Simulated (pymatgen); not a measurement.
# Simulated X-ray powder pattern of TiSb₂

TiSb₂ is tetragonal, space group I4/mcm (No. 140). The X-ray powder pattern was calculated from the crystal structure from 10° to 80° for Co Kα radiation (1.7903 Å) (kinematic theory, neutral, spherical atoms, the atoms at rest). Lines under 0.5 % of the strongest are left out. Each line is drawn as a peak 0.28° wide.

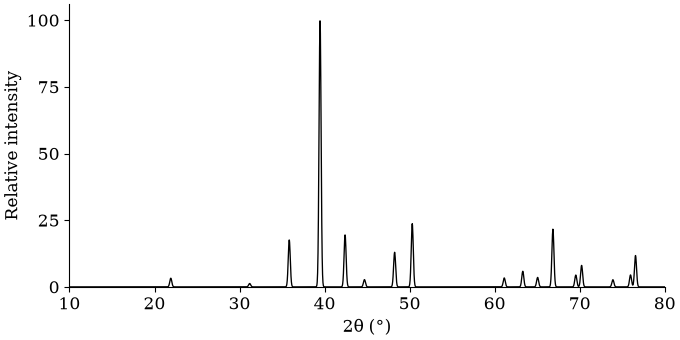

**Where would the line at 50.30° stand with Cu Kα radiation (1.54184 Å)?** The spacing stays at 2.106 Å, so sin θ = 1.54184 / (2 × 2.106) = 0.3661 and 2θ = 42.9°.

**(310) stands at 50.30° and (002) at 35.84°. What are a and c of this tetragonal cell?** (310) gives a = d√(h² + k²) = 2.106 × 3.162 = 6.66 Å; (002) gives c = 2d = 2 × 2.909 = 5.82 Å.

**Which spacing of lattice planes gives the strongest line?** d = λ / (2 sin θ) = 1.7903 / (2 × sin 19.735°) = 2.651 Å; the planes are (211).

Measured cost: 1.5 s on 1 thread of Arm Neoverse V1, shared host (pymatgen, X-ray powder pattern, TiSb2).
